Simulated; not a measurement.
# Si₂N₂O: crystal structure

Si₂N₂O (space group Cmc2₁, No. 36); a = 8.921 Å, b = 5.517 Å and c = 4.865 Å. This is the relaxed structure, by PBEsol.

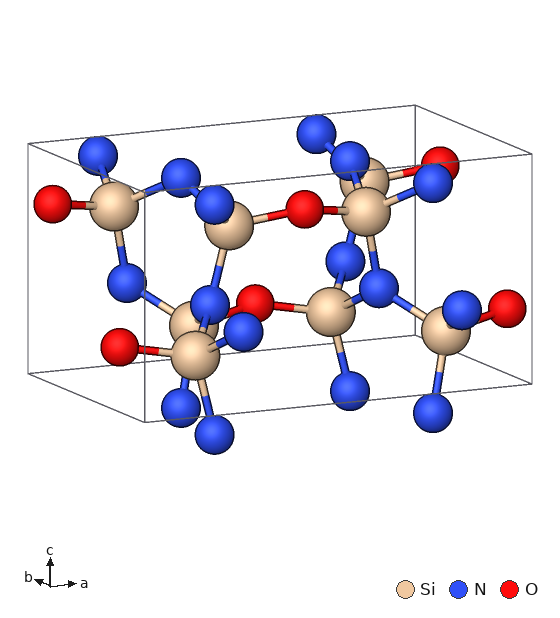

Thin lines mark the conventional cell. Atoms beyond the cell are drawn where they complete the neighbours of those inside.

**By how many N or O atoms is Si surrounded, and in which shape?** Three N and one O, at the corners of a distorted tetrahedron, 1.63–1.73 Å away.

**And seen from N: to which atoms is it bound?** To three Si.

**And seen from O: to which atoms is it bound?** To two Si.

The structure is taken as given: this run doesn't tell whether it is the form that the compound takes at room conditions.

Run time: 27 s on 4 threads of Arm Neoverse V2, shared host (cell relaxation, PBEsol, Si2N2O, 10 atoms, k-mesh 6×6×6, cutoff 420 eV).
